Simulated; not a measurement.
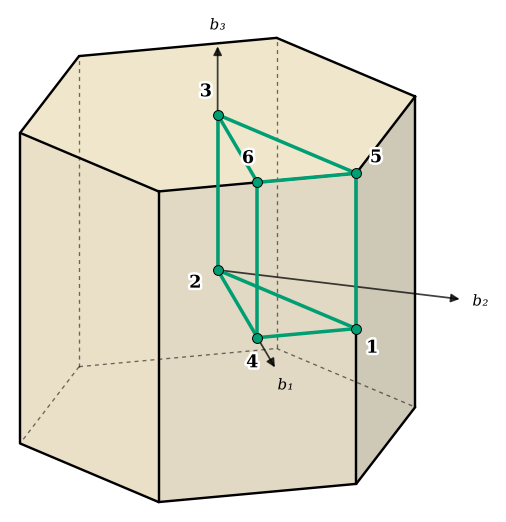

The first Brillouin zone of a primitive hexagonal lattice (hP; extended symbol hP2) is drawn with its special points numbered. Crystal: AcC, the geometry relaxed at fixed volume with the program, DFT PBEsol, scalar-relativistic, plane waves, PAW; the starting structure was generated, so it need not be a known form of this composition. Geometry calculated from the standardised cell; symmetry tolerance 0.002 Å.

a = 3.767 Å, b = 3.767 Å, c = 3.389 Å, α = 90.00°, β = 90.00°, γ = 120.00°.

Labels and path follow the convention of Hinuma et al. (2017), as computed by seekpath; the arrows show the directions of the reciprocal primitive vectors b₁, b₂, b₃, in which coordinates are given.

### Which special point is each number?

```tsv
no.	label	coordinates
1	K	(1/3, 1/3, 0)
2	Γ	(0, 0, 0)
3	A	(0, 0, 1/2)
4	M	(1/2, 0, 0)
5	H	(1/3, 1/3, 1/2)
6	L	(1/2, 0, 1/2)
```

Run time: the PBEsol fixed-volume relaxation behind this (2 atoms in its input) took 22 s of wall time on 4 threads (processor not recorded). The program was a development build.
